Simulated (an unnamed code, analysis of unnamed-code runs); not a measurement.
# Charge state 0 of Se_Cl in Li2ZnCl4 (Fd-3m)

Aim: the structure, spin and electronic states of Se_Cl in Li2ZnCl4 (Fd-3m) with charge 0. The model is a cell of 56 host atoms with 1 Cl taken out and 1 Se put in.

Calculated with the unnamed code; plane-wave PAW DFT, PBEsol; relaxation and single points of a defect supercell.

### 1. Starting point

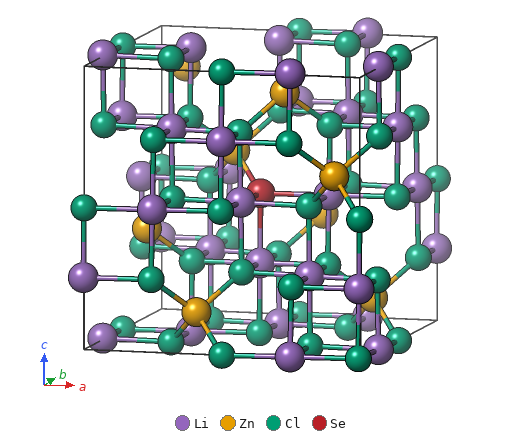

The starting structure, seen slightly off an axis (lithium purple, zinc orange, chlorine teal, selenium red). Bonds to atoms that aren't drawn are left out. Some periodic images of atoms are drawn too.

The cell holds 56 atoms: 16 Li, 8 Zn, 31 Cl and 1 Se. Its edges and angles: a = 10.232 Å, b = 10.232 Å, c = 10.232 Å, α = 90.0°, β = 90.0°, γ = 90.0°. It derives from Li2ZnCl4 (space group Fd-3m). Nearest the centre at fractional (0.378, 0.622, 0.622): Se26 at 0.00 Å, Zn22 at 2.28 Å, Li1 at 2.52 Å, Li6 at 2.52 Å, Li12 at 2.52 Å, Cl56 at 3.52 Å, Cl51 at 3.52 Å, Cl33 at 3.52 Å.

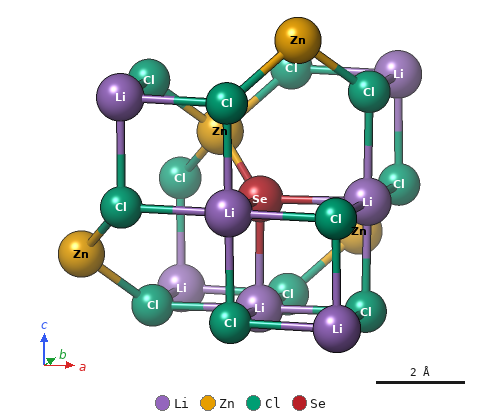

The atoms within 5 Å of the centre.

Screening for the image-charge correction: ε∞ = 3.24, ε0 = 8.04, from a response run on this crystal (DFPT, PBEsol) at that run's own cell.

The cell's shortest repeat is 10.2 Å.

The total moment is held at 1 μB.

### 2. Relaxing the atoms, PBEsol

Each atom starts 0.05 Å or so off its site in a random direction: a symmetric start keeps its symmetry, and would miss off-centre moves and Jahn–Teller distortions. Forces are taken at the zone centre alone. The electron count is odd, so at least one spin is unpaired; this run locks the moment at 1 μB.

Contents of q0_M1.relax_smeared/input.yaml:

```yaml
crystal:
  lattice:
    - [10.23227833, 0.0, 0.0]
    - [0.0, 10.23227833, 0.0]
    - [0.0, 0.0, 10.23227833]
  atoms:
    - { symbol: Li, position: [0.375, 0.375, 0.625] }
    - { symbol: Li, position: [0.375, 0.875, 0.125] }
    - { symbol: Li, position: [0.875, 0.375, 0.125] }
    - { symbol: Li, position: [0.875, 0.875, 0.625] }
    - { symbol: Li, position: [0.375, 0.125, 0.875] }
    - { symbol: Li, position: [0.375, 0.625, 0.375] }
    - { symbol: Li, position: [0.875, 0.125, 0.375] }
    - { symbol: Li, position: [0.875, 0.625, 0.875] }
    - { symbol: Li, position: [0.125, 0.125, 0.625] }
    - { symbol: Li, position: [0.125, 0.625, 0.125] }
    - { symbol: Li, position: [0.625, 0.125, 0.125] }
    - { symbol: Li, position: [0.625, 0.625, 0.625] }
    - { symbol: Li, position: [0.125, 0.375, 0.875] }
    - { symbol: Li, position: [0.125, 0.875, 0.375] }
    - { symbol: Li, position: [0.625, 0.375, 0.375] }
    - { symbol: Li, position: [0.625, 0.875, 0.875] }
    - { symbol: Zn, position: [0.0, 0.0, 0.0] }
    - { symbol: Zn, position: [0.0, 0.5, 0.5] }
    - { symbol: Zn, position: [0.5, 0.0, 0.5] }
    - { symbol: Zn, position: [0.5, 0.5, 0.0] }
    - { symbol: Zn, position: [0.25, 0.25, 0.25] }
    - { symbol: Zn, position: [0.25, 0.75, 0.75] }
    - { symbol: Zn, position: [0.75, 0.25, 0.75] }
    - { symbol: Zn, position: [0.75, 0.75, 0.25] }
    - { symbol: Cl, position: [0.37837204, 0.12162796, 0.12162796] }
    - { symbol: Cl, position: [0.37837204, 0.62162796, 0.62162796] }
    - { symbol: Cl, position: [0.87837204, 0.12162796, 0.62162796] }
    - { symbol: Cl, position: [0.87837204, 0.62162796, 0.12162796] }
    - { symbol: Cl, position: [0.37162796, 0.37162796, 0.87162796] }
    - { symbol: Cl, position: [0.37162796, 0.87162796, 0.37162796] }
    - { symbol: Cl, position: [0.87162796, 0.37162796, 0.37162796] }
    - { symbol: Cl, position: [0.87162796, 0.87162796, 0.87162796] }
    - { symbol: Cl, position: [0.37837204, 0.37837204, 0.37837204] }
    - { symbol: Cl, position: [0.37837204, 0.87837204, 0.87837204] }
    - { symbol: Cl, position: [0.87837204, 0.37837204, 0.87837204] }
    - { symbol: Cl, position: [0.87837204, 0.87837204, 0.37837204] }
    - { symbol: Cl, position: [0.37162796, 0.12837204, 0.62837204] }
    - { symbol: Cl, position: [0.37162796, 0.62837204, 0.12837204] }
    - { symbol: Cl, position: [0.87162796, 0.12837204, 0.12837204] }
    - { symbol: Cl, position: [0.87162796, 0.62837204, 0.62837204] }
    - { symbol: Cl, position: [0.12837204, 0.37162796, 0.62837204] }
    - { symbol: Cl, position: [0.12837204, 0.87162796, 0.12837204] }
    - { symbol: Cl, position: [0.62837204, 0.37162796, 0.12837204] }
    - { symbol: Cl, position: [0.62837204, 0.87162796, 0.62837204] }
    - { symbol: Cl, position: [0.12837204, 0.12837204, 0.87162796] }
    - { symbol: Cl, position: [0.12837204, 0.62837204, 0.37162796] }
    - { symbol: Cl, position: [0.62837204, 0.12837204, 0.37162796] }
    - { symbol: Cl, position: [0.62837204, 0.62837204, 0.87162796] }
    - { symbol: Cl, position: [0.12162796, 0.37837204, 0.12162796] }
    - { symbol: Cl, position: [0.12162796, 0.87837204, 0.62162796] }
    - { symbol: Cl, position: [0.62162796, 0.37837204, 0.62162796] }
    - { symbol: Cl, position: [0.62162796, 0.87837204, 0.12162796] }
    - { symbol: Cl, position: [0.12162796, 0.12162796, 0.37837204] }
    - { symbol: Cl, position: [0.12162796, 0.62162796, 0.87837204] }
    - { symbol: Cl, position: [0.62162796, 0.12162796, 0.87837204] }
    - { symbol: Cl, position: [0.62162796, 0.62162796, 0.37837204] }
  supercell: [1, 1, 1]
  defects: [{ substitution: { at: 25, symbol: Se } }]
basis:
  ecutwfc: 420
  xc_grid: 2
hamiltonian:
  xc: pbesol
  pseudopotentials: { kind: paw, paw: { folder: soft_1 }, xc_functional: pbe }
kpoints:
  mp_grid: { grid: [1, 1, 1] }
magnetization:
  spin_polarized: true
  initial_magnetization: 1
  spin_locking: { lock_magnetization: hard }
scf:
  occupations: { method: fermi_dirac, width: 0.01 }
  max_iter: 100
output:
  forces: true
  charged_corrections: { epsilon: 3.24, static_epsilon: 8.04 }
relax:
  f_tol: 0.01
  max_steps: 80
  random_displacement: { amplitude: 0.05, seed: 9896 }
checkpoint:
  write: "../q0_M1.relax_smeared.run"
  compress: false
  write_wavefunctions: true
  write_every: 100000
```

Command:

```bash
> dft run input.yaml --threads 4 --pin off --max-ram 7536MiB --backend cpu --events-out ev --progress --plain --runs-dir out
```

Numbers of over 12 decimals in the logs are rounded to 6 here.

What it wrote:

```text
[... repeated set-up lines and file paths are left out, and long positions are rounded to six places ...]
Engine: dft, aarch64-unknown-linux-gnu
Pseudopotentials: kind: paw
Pseudopotential: Li, paw, valence charge 3, recommended cutoff 420 eV (normal), soft_1/Li.paw
Pseudopotential: Zn, paw, valence charge 12, recommended cutoff 420 eV (normal), soft_1/Zn.paw
Pseudopotential: Cl, paw, valence charge 7, recommended cutoff 420 eV (normal), soft_1/Cl.paw
Pseudopotential: Se, paw, valence charge 16, recommended cutoff 420 eV (normal), soft_1/Se.paw
Functional definition: PBEsol
  exchange = pbesol_x
  correlation = pbesol_c
Crystal: 56 atoms, lattice volume = 1071.315 Å³
Basis set: ecut = 420 eV, 20863 PW (Γ), exchange–correlation on 144×144×144 points (8 copies of the dense FFT grid, shifted against one another)
Bands: 245, of which v1, the nominal top of the filled ones, is band 189 counted from 1 (188 counted from 0)
Symmetry: 1 space group operations
k-points: 1
Non-local potential: Li, projectors of the file, l = 0: 3, l = 1: 2, l = 2: 1
Non-local potential: Zn, projectors of the file, l = 0: 2, l = 1: 2, l = 2: 3, l = 3: 1
Non-local potential: Cl, projectors of the file, l = 0: 2, l = 1: 2, l = 2: 1
Non-local potential: Se, projectors of the file, l = 0: 2, l = 1: 2, l = 2: 3, l = 3: 1
PAW form: soft (Blöchl's): semilocal exchange-correlation on the pseudo side does not see the compensation charge
PAW frozen core: Zn, regenerated for the run's functional, and the local potential with it (the file was generated under x = pbe(κ = 0.804, μ = 0.219515), c = pbe(β = 0.066725))
PAW frozen core: Cl, regenerated for the run's functional, and the local potential with it (the file was generated under x = pbe(κ = 0.804, μ = 0.219515), c = pbe(β = 0.066725))
PAW frozen core: Se, regenerated for the run's functional, and the local potential with it (the file was generated under x = pbe(κ = 0.804, μ = 0.219515), c = pbe(β = 0.066725))
PAW one-centre angular grid: Li, 110 points (default); XC on 64 Gauss nodes
PAW one-centre angular grid: Zn, 590 points (default); XC on 64 Gauss nodes
PAW one-centre angular grid: Cl, 110 points (default); XC on 64 Gauss nodes
PAW one-centre angular grid: Se, 590 points (default); XC on 64 Gauss nodes
Initial density: superposition of atomic densities (chi_scale 0.1, normalization cell, long waves kept (reshape's long-wave potential 0.47 eV rms))
Starting moments: Σ|m| = 1 μB on 56 of 56 sites
Initial wavefunctions: pseudopotential atomic-orbital guess
Functional: x = pbesol(κ = 0.804, μ = 0.123457), c = pbesol(β = 0.046)
SCF iter   1: F=—  HF=-67909.152937 eV  |F-HF|=—  |Δ(HF+E_count)|=         —  Δρ=4.32e-2 (↑4.12e-2 ↓4.32e-2)  dr2=7.02e1  dr2_m=5.71e-2  M=1.000 μB ∫|m|=1.016 μB  β_m=0.30  ethr=3.10e-3  ⟨swp⟩=7.0  Hψ=2302  notcnv=0  defer=92
preconditioner: auto → Resta (q_TF=auto, 2.292 Å⁻¹)  ε∞=3.4  [insulator: Δε(μ)=0.024 eV  Ē_g=13.375 eV  σ=0.010 eV  W_gap=0.53  n_scr=202 (ndim 8)  ℏωp=20.8 eV  f_vac=0.000  D(μ)=36.69/eV (n_scr^D=256)  ε∞_Penn≈3.4]
spin=Collinear: Resta preconditioning applied to the charge; magnetization (m = ρ↑ − ρ↓) channel mixes plain (no charge-response kernel on spin).
SCF iter   2: F=—  HF=-67891.750295 eV  |F-HF|=—  |Δ(HF+E_count)|=    1.74e1  Δρ=2.01e-2 (↑1.90e-2 ↓2.01e-2)  dr2=2.06e1  dr2_m=1.31e-2  M=1.000 μB ∫|m|=1.013 μB  β_m=0.42  ethr=3.10e-3  ⟨swp⟩=3.0  Hψ=870  notcnv=0  defer=96
SCF iter   3: F=—  HF=-67886.450510 eV  |F-HF|=—  |Δ(HF+E_count)|=    5.30e0  Δρ=7.65e-3 (↑5.38e-3 ↓7.65e-3)  dr2=1.68e0  dr2_m=1.14e-1  M=1.000 μB ∫|m|=1.074 μB  β_m=0.50  ethr=3.10e-3  ⟨swp⟩=3.0  Hψ=862  notcnv=0  defer=98
SCF iter   4: F=—  HF=-67886.363838 eV  |F-HF|=—  |Δ(HF+E_count)|=   8.67e-2  Δρ=4.16e-3 (↑2.93e-3 ↓4.16e-3)  dr2=6.64e-1  dr2_m=3.07e-2  M=1.000 μB ∫|m|=1.064 μB  β_m=0.75  ethr=4.45e-4  ⟨swp⟩=2.0  Hψ=956  notcnv=0  defer=98
SCF iter   5: F=—  HF=-67886.482590 eV  |F-HF|=—  |Δ(HF+E_count)|=   1.19e-1  Δρ=1.83e-3 (↑1.60e-3 ↓1.83e-3)  dr2=1.79e-1  dr2_m=1.76e-3  M=1.000 μB ∫|m|=1.073 μB  β_m=0.85  ethr=1.76e-4  ⟨swp⟩=3.0  Hψ=958  notcnv=0  defer=98
SCF iter   6: F=—  HF=-67886.462247 eV  |F-HF|=—  |Δ(HF+E_count)|=   2.03e-2  Δρ=6.65e-4 (↑6.38e-4 ↓6.65e-4)  dr2=1.83e-2  dr2_m=5.60e-5  M=1.000 μB ∫|m|=1.080 μB  β_m=0.79  ethr=4.74e-5  ⟨swp⟩=3.0  Hψ=798  notcnv=0  defer=98
SCF iter   7: F=—  HF=-67886.461546 eV  |F-HF|=—  |Δ(HF+E_count)|=   7.01e-4  Δρ=4.70e-4 (↑4.45e-4 ↓4.70e-4)  dr2=6.59e-3  dr2_m=7.05e-5  M=1.000 μB ∫|m|=1.081 μB  β_m=0.89  ethr=4.85e-6  ⟨swp⟩=3.0  Hψ=786  notcnv=0  defer=98
SCF iter   8: F=—  HF=-67886.464980 eV  |F-HF|=—  |Δ(HF+E_count)|=   3.43e-3  Δρ=4.51e-4 (↑4.23e-4 ↓4.51e-4)  dr2=4.53e-3  dr2_m=2.56e-5  M=1.000 μB ∫|m|=1.078 μB  β_m=0.70  ethr=1.75e-6  ⟨swp⟩=2.0  Hψ=852  notcnv=0  defer=98
SCF iter   9: F=—  HF=-67886.462966 eV  |F-HF|=—  |Δ(HF+E_count)|=   2.01e-3  Δρ=1.06e-4 (↑7.99e-5 ↓1.06e-4)  dr2=2.11e-4  dr2_m=1.35e-5  M=1.000 μB ∫|m|=1.077 μB  β_m=0.84  ethr=1.20e-6  ⟨swp⟩=2.0  Hψ=782  notcnv=0  defer=98
SCF iter  10: F=—  HF=-67886.464007 eV  |F-HF|=—  |Δ(HF+E_count)|=   1.04e-3  Δρ=5.07e-5 (↑3.48e-5 ↓5.07e-5)  dr2=5.41e-5  dr2_m=4.23e-6  M=1.000 μB ∫|m|=1.076 μB  β_m=0.78  ethr=5.59e-8  ⟨swp⟩=2.0  Hψ=769  notcnv=0  defer=98
SCF iter  11: F=—  HF=-67886.464003 eV  |F-HF|=—  |Δ(HF+E_count)|=   3.39e-6  Δρ=2.56e-5 (↑1.14e-5 ↓2.56e-5)  dr2=1.15e-5  dr2_m=1.61e-6  M=1.000 μB ∫|m|=1.076 μB  β_m=0.89  ethr=1.44e-8  ⟨swp⟩=2.0  Hψ=770  notcnv=0  defer=98
SCF iter  12: F=—  HF=-67886.464007 eV  |F-HF|=—  |Δ(HF+E_count)|=   3.84e-6  Δρ=1.66e-5 (↑1.08e-5 ↓1.66e-5)  dr2=4.91e-6  dr2_m=4.62e-7  M=1.000 μB ∫|m|=1.075 μB  β_m=0.89  ethr=6.63e-10  ⟨swp⟩=4.5  Hψ=1527  notcnv=0
SCF iter  13: F=—  HF=-67886.464007 eV  |F-HF|=—  |Δ(HF+E_count)|=   3.53e-7  Δρ=1.46e-5 (↑1.16e-5 ↓1.46e-5)  dr2=3.88e-6  dr2_m=2.29e-7  M=1.000 μB ∫|m|=1.075 μB  β_m=0.78  ethr=6.63e-10  ⟨swp⟩=4.0  Hψ=1524  notcnv=0
SCF iter  14: F=—  HF=-67886.464006 eV  |F-HF|=—  |Δ(HF+E_count)|=   1.19e-6  Δρ=5.56e-6 (↑1.89e-6 ↓5.56e-6)  dr2=5.39e-7  dr2_m=8.22e-8  M=1.000 μB ∫|m|=1.075 μB  β_m=0.89  ethr=6.63e-10  ⟨swp⟩=2.0  Hψ=1480  notcnv=0
SCF iter  15: F=-67886.464006 eV  HF=-67886.464006 eV  |F-HF|=4.47e-8  |Δ(HF+E_count)|=   7.06e-8  Δρ=1.92e-6 (↑8.48e-7 ↓1.92e-6)  dr2=7.60e-8  dr2_m=1.02e-8  M=1.000 μB ∫|m|=1.075 μB  ethr=1.43e-10  ⟨swp⟩=3.5  Hψ=1389  notcnv=0
SCF 1 converged in 15 iterations: F = -67886.464006 eV  dr2 = 7.60e-8
  greatest PAW one-centre occupation: 1.000 electrons in one spin orbital (limit 2), on the Se atom at site 25 (counted from 0), in its partial waves of l = 2
relax step   1: F+E_penalty+E_count = -67886.46400620 eV  Δ(F+E_penalty+E_count) = +0.000e0 eV  max|allowed force component| = 4.873e-1 eV/Å  Δτ_max = 0.0000 Å  (15 SCF iters, dr2 threshold 2.50e-6 eV, accepted)
[... the SCF cycles and remarks between the steps are left out from here to the last step ...]
relax step   2: F+E_penalty+E_count = -67886.77734148 eV  Δ(F+E_penalty+E_count) = -3.133e-1 eV  max|allowed force component| = 2.932e-1 eV/Å  Δτ_max = 0.1273 Å  (9 SCF iters, dr2 threshold 1.48e-5 eV, accepted)
relax step   3: F+E_penalty+E_count = -67886.84855181 eV  Δ(F+E_penalty+E_count) = -7.121e-2 eV  max|allowed force component| = 1.165e-1 eV/Å  Δτ_max = 0.0712 Å  (7 SCF iters, dr2 threshold 5.37e-6 eV, accepted)
relax step   4: F+E_penalty+E_count = -67886.86400969 eV  Δ(F+E_penalty+E_count) = -1.546e-2 eV  max|allowed force component| = 1.774e-1 eV/Å  Δτ_max = 0.0642 Å  (7 SCF iters, dr2 threshold 2.14e-6 eV, accepted)
relax step   5: F+E_penalty+E_count = -67886.87480250 eV  Δ(F+E_penalty+E_count) = -1.079e-2 eV  max|allowed force component| = 4.153e-2 eV/Å  Δτ_max = 0.0420 Å  (7 SCF iters, dr2 threshold 4.97e-6 eV, accepted)
relax step   6: F+E_penalty+E_count = -67886.87557421 eV  Δ(F+E_penalty+E_count) = -7.717e-4 eV  max|allowed force component| = 3.150e-2 eV/Å  Δτ_max = 0.0445 Å  (8 SCF iters, dr2 threshold 1.08e-7 eV, accepted)
SCF iter   1: F=—  HF=-67886.876466 eV  |F-HF|=—  |Δ(HF+E_count)|=         —  Δρ=4.10e-4 (↑3.34e-4 ↓4.10e-4)  dr2=3.15e-3  dr2_m=6.60e-5  M=1.000 μB ∫|m|=1.084 μB  β_m=0.30  ethr=5.81e-6  ⟨swp⟩=6.0  Hψ=1394  notcnv=0  defer=96
SCF iter   2: F=—  HF=-67886.876072 eV  |F-HF|=—  |Δ(HF+E_count)|=   3.94e-4  Δρ=2.82e-4 (↑2.30e-4 ↓2.82e-4)  dr2=1.42e-3  dr2_m=3.43e-5  M=1.000 μB ∫|m|=1.084 μB  β_m=0.60  ethr=8.35e-7  ⟨swp⟩=2.0  Hψ=720  notcnv=0  defer=96
SCF iter   3: F=—  HF=-67886.875827 eV  |F-HF|=—  |Δ(HF+E_count)|=   2.44e-4  Δρ=3.45e-5 (↑3.45e-5 ↓3.36e-5)  dr2=3.43e-5  dr2_m=9.03e-7  M=1.000 μB ∫|m|=1.084 μB  β_m=0.75  ethr=3.77e-7  ⟨swp⟩=2.0  Hψ=788  notcnv=0  defer=96
SCF iter   4: F=—  HF=-67886.876744 eV  |F-HF|=—  |Δ(HF+E_count)|=   9.17e-4  Δρ=1.26e-5 (↑1.26e-5 ↓1.20e-5)  dr2=4.72e-6  dr2_m=8.54e-8  M=1.000 μB ∫|m|=1.084 μB  β_m=0.78  ethr=9.11e-9  ⟨swp⟩=2.0  Hψ=708  notcnv=0  defer=96
SCF iter   5: F=—  HF=-67886.876745 eV  |F-HF|=—  |Δ(HF+E_count)|=   5.77e-7  Δρ=7.42e-6 (↑7.32e-6 ↓7.42e-6)  dr2=1.51e-6  dr2_m=2.66e-9  M=1.000 μB ∫|m|=1.084 μB  β_m=0.66  ethr=1.25e-9  ⟨swp⟩=2.0  Hψ=731  notcnv=0  defer=96
SCF iter   6: F=—  HF=-67886.876744 eV  |F-HF|=—  |Δ(HF+E_count)|=   5.58e-7  Δρ=2.60e-6 (↑2.52e-6 ↓2.60e-6)  dr2=2.77e-7  dr2_m=1.39e-9  M=1.000 μB ∫|m|=1.084 μB  β_m=0.74  ethr=4.01e-10  ⟨swp⟩=2.0  Hψ=665  notcnv=0  defer=96
SCF iter   7: F=-67886.876744 eV  HF=-67886.876744 eV  |F-HF|=3.90e-9  |Δ(HF+E_count)|=   1.00e-9  Δρ=6.20e-7 (↑6.13e-7 ↓6.20e-7)  dr2=1.99e-8  dr2_m=2.41e-10  M=1.000 μB ∫|m|=1.084 μB  ethr=2.65e-11  ⟨swp⟩=4.0  Hψ=1501  notcnv=0
SCF 7 converged in 7 iterations: F = -67886.876744 eV  dr2 = 1.99e-8
relax step   7: F+E_penalty+E_count = -67886.87674415 eV  Δ(F+E_penalty+E_count) = -1.170e-3 eV  max|allowed force component| = 4.753e-3 eV/Å  Δτ_max = 0.0195 Å  (7 SCF iters, accepted)
NSCF: frozen V_eff on 1 k-points
the band table was solved once a step of the walk had ended and its energy, with any forces and stress, was formed, with the checks that follow a solve (2535 applications of the Hamiltonian). They found nothing against the state; [...]
SCF converged after 7 iterations
Stability checked in part: among states of this total moment the steps that led to this state did not find it unstable. No probe was made; neither looks for a lower state of another moment (fixed_total_moment; see scf.lower_state_search)
Magnetization: 1.0000 μB (189.0000 up, 188.0000 down)
Absolute magnetization: 1.0757 μB (∫|ρ↑−ρ↓|, with the PAW one-centre terms)
Spin contamination: 0.0023 ħ² per cell (⟨S²⟩ above its minimum at these occupations)
Per-site moments (μB) at R_I (Å): [(0.00227344, 1.009067), (5.558288911708279e-5, 1.018542), (-1.1512517344528735e-6, 1.036898), [... 53 left out ...]
Free energy (F): -67886.876744 eV
Harris-Foulkes:  -67886.876744 eV  (|F-HF|=3.90e-9)
Internal energy: -67886.876744 eV  (E = F + TS)
E sigma→0 (E₀):  -67886.876744 eV
Entropy (-TS):   -0.000000 eV (-0.000 meV/atom)
Fermi energy:    3.800510 (↑ 4.935254, ↓ 3.800510) eV
--- Per-component energies (eV) ---
  E_band       = -2494.541135
  E_kinetic    = 6290.681150
  E_local      = -31080.736173  (includes V_loc(G=0)·N_el)
  E_nonlocal   = 6908.998061
  E_hartree    = 11802.521981
  E_xc         = -4147.691534
  E_vxc        = -4284.799645  (∫ρ·V_xc dr)
  E_paw        = -37235.744573  (= ΣΔE_a)
  E_vpaw       = -3933.738102  (= ΣTr[D̂ρ^β])
  E_aug_tail   = 0.005090  (compensation charges beyond the density's cutoff)
  E_ewald      = -20434.729442
  E_core_change = 9.818697  (= ΣΔE_core)
  E_smearing   = -0.000000  (= −TS)
  E_closure    = -0.000000  (closes the sum)
  Σ components = -67886.876744   (vs F -67886.876744, Δ=0.00e0)
--- Forces (eV/Å), atoms counted from 1 ---
  atom   1  Li     0.00141130    -0.00231170     0.00069238
  atom   2  Li     0.00121730    -0.00021781     0.00151816
  [... 3 atoms left out ...]
  atom   6  Li    -0.00315378    -0.00002097     0.00287605
  [... 5 atoms left out ...]
  atom  12  Li    -0.00174060    -0.00028539     0.00313068
  [... 9 atoms left out ...]
  atom  22  Zn     0.00273383    -0.00206805    -0.00054315
  [... 3 atoms left out ...]
  atom  26  Se    -0.00390021     0.00261829    -0.00050124
  [... 6 atoms left out ...]
  atom  33  Cl     0.00063712     0.00330259     0.00326217
  [... 7 atoms left out ...]
  atom  41  Cl     0.00452963     0.00307590     0.00100973
  [... 4 atoms left out ...]
  atom  46  Cl     0.00395346     0.00056963    -0.00091159
  [... 4 atoms left out ...]
  atom  51  Cl     0.00196171    -0.00209734     0.00061556
  [... 4 atoms left out ...]
  atom  56  Cl     0.00089767     0.00317134    -0.00116934
  max |Σ_I F_I| component: 7.80e-5 eV/Å
--- Band table (eV) ---
  k-point 0 ↑: bands = ["-42.8551", "-42.8086", "-42.7078", "-42.5023", [... 237 left out ...] "12.0266", "12.0357", "12.0586", "12.1229"]
  k-point 0 ↓: bands = ["-42.7025", "-42.6859", "-42.5875", "-42.4784", [... 237 left out ...] "12.0351", "12.0420", "12.0727", "12.1506"]
--- Relaxed structure (7 steps of the walk, 7 accepted, 0 SCFs on fresh bases) ---
  F+E_penalty+E_count = -67886.87674415 eV   max|allowed force component| = 4.753e-3 eV/Å
  atoms:
    - { symbol: Li, position: [0.389005, 0.364356, 0.630985] }
    - { symbol: Li, position: [0.371730, 0.878702, 0.123034] }
    [... 3 atoms left out ...]
    - { symbol: Li, position: [0.382302, 0.631360, 0.363945] }
    [... 5 atoms left out ...]
    - { symbol: Li, position: [0.645919, 0.613108, 0.617613] }
    [... 9 atoms left out ...]
    - { symbol: Zn, position: [0.246178, 0.752771, 0.751573] }
    [... 3 atoms left out ...]
    - { symbol: Se, position: [0.371590, 0.619296, 0.615266] }
    [... 6 atoms left out ...]
    - { symbol: Cl, position: [0.379869, 0.378909, 0.378027] }
    [... 7 atoms left out ...]
    - { symbol: Cl, position: [0.134478, 0.378058, 0.628365] }
    [... 4 atoms left out ...]
    - { symbol: Cl, position: [0.129256, 0.631106, 0.370594] }
    [... 4 atoms left out ...]
    - { symbol: Cl, position: [0.627596, 0.374759, 0.620020] }
    [... 4 atoms left out ...]
    - { symbol: Cl, position: [0.625118, 0.620843, 0.375987] }
```

Run time: 2.8 min. Hardware: 4 threads of Arm Neoverse N1, shared host; peak memory 1.8 GiB.

(Continued in part 2 of 2.)

[Logs are printed without paths, hosts, clocks, repeated set-up lines and the standing remarks that a program may print on its own settings, such as how far it seeks lower states.]

[Hosts, paths, dates, database ids (printed as entryN), source tags and the programs' standing remarks are cut or masked in the printed files.]

[A defect's name tells the site on which it was built; relaxed atoms can leave that site.]

[For some hosts the program warned that the k-mesh of the response run may be too coarse for force constants and the static dielectric constant; such warnings are not shown here.]
